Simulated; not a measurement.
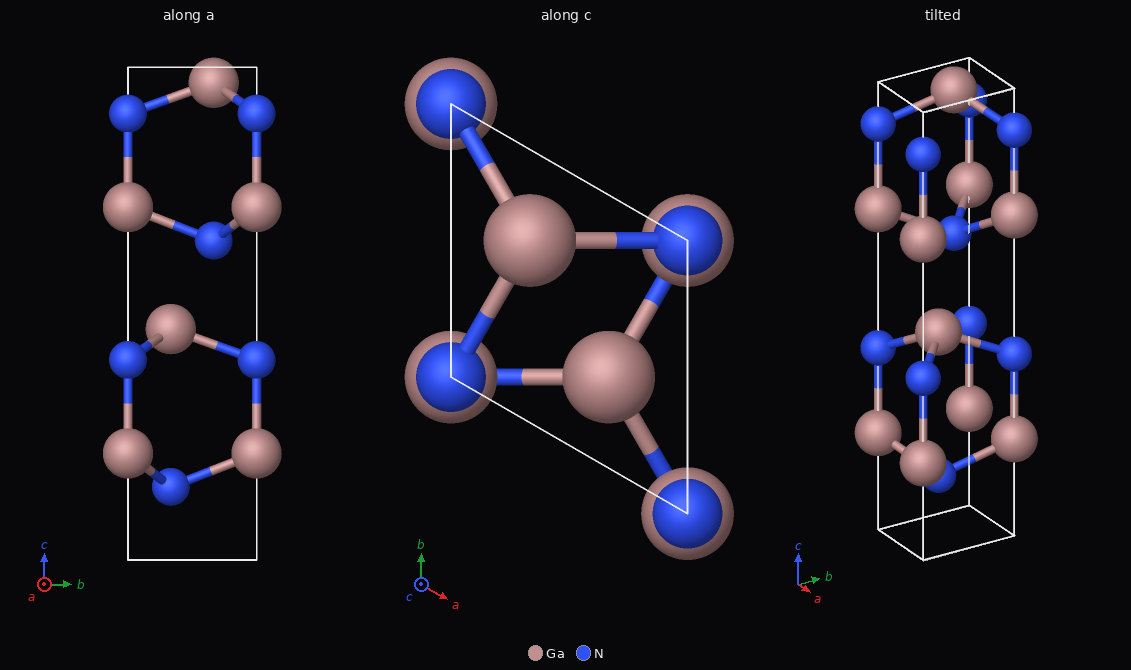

This ball-and-stick model is shown along the a axis, along the c axis and slightly off an axis. The frame is the conventional unit cell; atoms at its boundary are shown with their periodic copies. Cell: a = 3.167 Å, b = 3.167 Å, c = 10.506 Å, α = 90.00°, β = 90.00°, γ = 120.00°.

The material is GaN. The lattice is primitive hexagonal and the space group P6_3mc (No. 186). Atoms per cell: 8 (4 Ga, 4 N). Ga takes two kinds of site: 2a with four N in a tetrahedral arrangement at about 2.0 Å; 2b with three N in a trigonal pyramidal arrangement at about 1.9 Å. N takes two kinds of site: 2b with three Ga in a trigonal pyramidal arrangement at about 2.0 Å; 2a with four Ga in a tetrahedral arrangement at about 1.9 Å. The contacts within bonding distance build GaN layers parallel to (001).

Its origin is a structure listed in the Materials Project. Earlier steps of the study, as a rule a relaxation of our own, may have changed the cell and positions, so they can lie some per cent off the listed ones. It was run through an electronic-structure code as a DFT input.

Run time: the PBE single point behind this (16 atoms in its input) took 88 s on 2 threads of Arm Neoverse V1, with a peak memory of 0.9 GiB. The command was `dft run input.yaml --threads 2 --pin off --max-ram 5120MiB --backend cpu --events-out ev --progress --plain --runs-dir out`. The host was shared, so the time is rough. The program was a development build.
